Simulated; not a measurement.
# MnO: constrained or rigid moments?

Manganosite (MnO) in the cubic space group Fm3̄m, with a = 4.446 Å. Both sets of couplings belong to the same antiferromagnetic state, calculated with the PBEsol+U functional (a plane-wave cutoff of 420 eV and 10 × 10 × 5 k-points for the magnetic cell of 4 atoms), with U = 4 eV on Mn d. One comes from small turns of the moments, whose directions were held while everything else could respond; the other from the magnetic force theorem: the moments turn rigidly by small angles and nothing else responds. Energies follow E = −Σ J(ij) e(i)·e(j) with each pair counted twice, so J > 0 favours parallel moments.

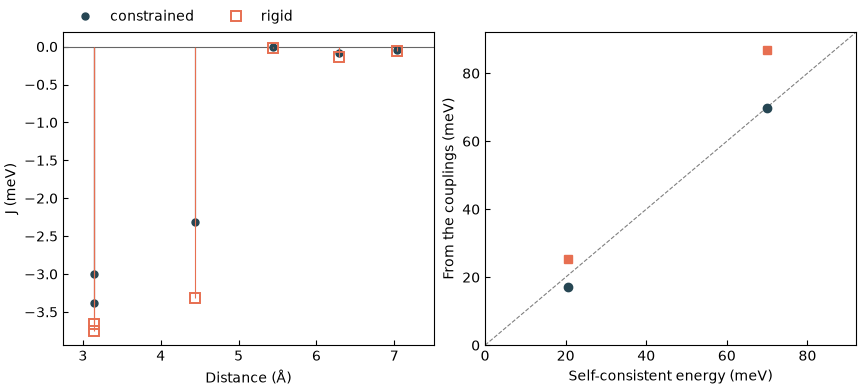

At 3.14 Å, where coupling is strongest, J is −3.19 meV with constrained and −3.71 meV with rigid moments (means over the pairs at this distance, which aren't all alike). The second plot sets the energies of two other collinear orders, as the couplings predict them, against self-consistent runs (all per magnetic atom and from this state). The constrained set is off by 3.40 meV at most, the rigid one by 16.9 meV, and the constrained set is closer for every order. Rigid moments are the cheaper approximation; they can miss the size of a coupling and at times its sign. The measured Néel temperature is about 118 K (arXiv:1410.6377).

Measured cost of the runs behind these results (PBEsol+U, spin-polarised, MnO, cutoff 420 eV), all on 4 threads of Intel Xeon 6975P-C (Granite Rapids), shared host:

| run | atoms | k-mesh | runs | wall time |
| --- | --- | --- | --- | --- |
| SCF | 2 | 10×10×10 | 1 | 1.6 s |
| SCF | 4 | 10×5×10 | 1 | 1.1 s |
| SCF, exchange couplings and bands, from a saved state | 4 | 10×10×5 | 2 | 6 to 56 s each |

Each time is that of one step. Some steps read the files of earlier runs, which need not all be listed here.
